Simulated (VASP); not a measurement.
# Ni3Sn4: pressure against volume, fitted and tested on a withheld row

System: Ni3Sn4, 3 Ni and 4 Sn in the cell, space group C2/m. From the study “A VASP study of Ni3Sn4 (LDA): structure first, properties next”.

Method: LDA, spin-polarised from a ferromagnetic start; plane waves and PAW (Ni, Sn_d) (VASP 6.6.1). Settings shared by all rows: PAW datasets (Ni, Sn_d), PAW release LDA 64, 5×4×5 k-mesh, ENCUT 400 eV, ISMEAR 1, SIGMA 0.2 eV, starting moments 1 1 1 0 0 0 0 μB. Spin-orbit coupling is left out, and with elements this heavy it would split and shift bands near the Fermi level. The k-sampling is coarse for a metal, so the Fermi level, moments, pressures and the shape of the cell carry errors. Only the typed magnetic starts were tried, so the magnetic ground state may differ and with it the other results. No search among competing phases was made, and a listed structure need not be the one stable at ambient conditions. All values are for a static lattice at zero temperature.

Each row is one run; the cell is scaled evenly and the fractional positions agree within 0.0002.

The table, with one value held back:

```tsv
volume (Å³/atom)	pressure (GPa)
15.959	9.16
16.299	5.75
16.638	?
16.978	0.04
17.317	-2.37
17.657	-4.49
17.997	-6.40
```

Fit the rows given and predict the pressure at volume = 16.638 Å³/atom.

**Law.** The bulk modulus is B = −dP/d ln V, and it changes with volume, so the pressure is fitted as a parabola in u = ln(V/16.978). In symbols, P = c0 + c1 u + c2 u², with pressure in GPa.

**Fit.** Least squares on 6 rows gives c0 = 0.038647, c1 = -128.079 and c2 = 307.042.

```tsv
volume (Å³/atom)	u	computed	fit	computed − fit
15.959	-0.061895	9.16	9.142	0.018
16.299	-0.040815	5.75	5.778	-0.028
16.978	0	0.04	0.039	0.001
17.317	0.01977	-2.37	-2.374	0.004
17.657	0.039214	-4.49	-4.512	0.022
17.997	0.058287	-6.40	-6.384	-0.016
```

At V = 16.978, where u = 0, the slope gives B = −dP/d ln V = 128 GPa. The fit crosses zero pressure at u = 3.0e-4, V = 16.98 Å³/atom.

Shape and fractional positions are held, so this modulus can lie above that of a cell free to relax.

**Prediction.** At volume = 16.638 Å³/atom, u = -0.020229, so the law predicts 2.755 GPa. The computed value is 2.74 GPa, 0.015 below the prediction (0.6 % of it). The row lies between fitted rows, so this is an interpolation. The miss is about equal to the rms residual of the fit, 0.017.

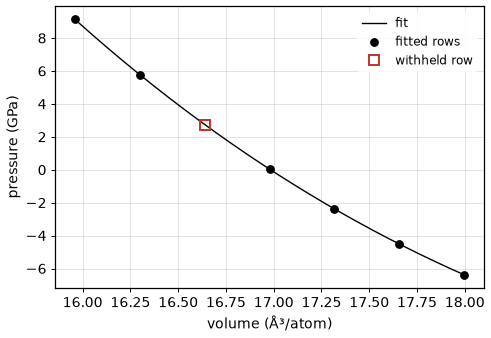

The rows, the fitted law and the withheld row.

Measured cost of this study's runs, whether or not they are used above (VASP, SCF, LDA, spin-polarised, Ni3Sn4, 7 atoms, k-mesh 5×4×5, cutoff 400 eV): 7 runs, 40 to 45 s each, on 4 MPI ranks of Intel Xeon 6975P-C (Granite Rapids), shared host.

[Lines on the potential files, build, host, timing and source positions are cut from VASP's logs without a mark.]

[Logs are printed without paths, hosts, clocks, repeated set-up lines and the standing remarks that a program may print on its own settings, such as how far it seeks lower states.]

[Hosts, paths, dates, database ids (printed as entryN), source tags and the programs' standing remarks are cut or masked in the printed files.]

[A measured line is paired with the nearest computed mode of its activity, which favours agreement.]

[In band tables of VASP the shares of atoms and orbitals are scaled to a sum of 1 inside the atoms' spheres.]
